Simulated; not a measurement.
# Atoms in Ba₂Cu₃Cl₂O₄

Ba₂Cu₃Cl₂O₄ (space group I4/mmm, No. 139), a = 5.544 Å and c = 14.433 Å. This is the relaxed structure, by PBE.

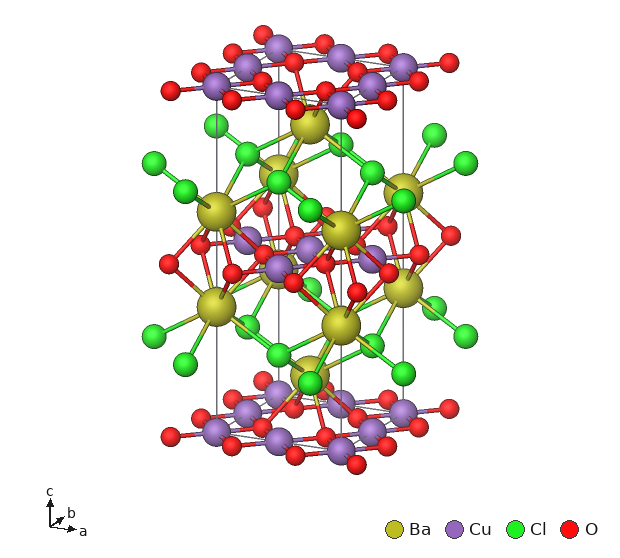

The frame is the conventional cell. Atoms beyond the cell are drawn where they complete the neighbours of those inside.

Around each Ba lie four O and four Cl, four at 2.82 Å and four at 3.21 Å. Each Cu has four O neighbours, 1.92–1.96 Å away, in a flat square. Each Cl is bound to four Ba. Each O is bound to two Ba and three Cu. Taken together, the bonds run through the whole crystal in three dimensions.

With 2 formula units in a cell of 443.6 Å³ the density is 4.49 g/cm³.

Measured cost: 3.4 min on 8 threads of Arm Neoverse V2, shared host (cell relaxation, PBE, spin-polarised, Ba2Cu3Cl2O4, 11 atoms, k-mesh 8×8×8, cutoff 420 eV).
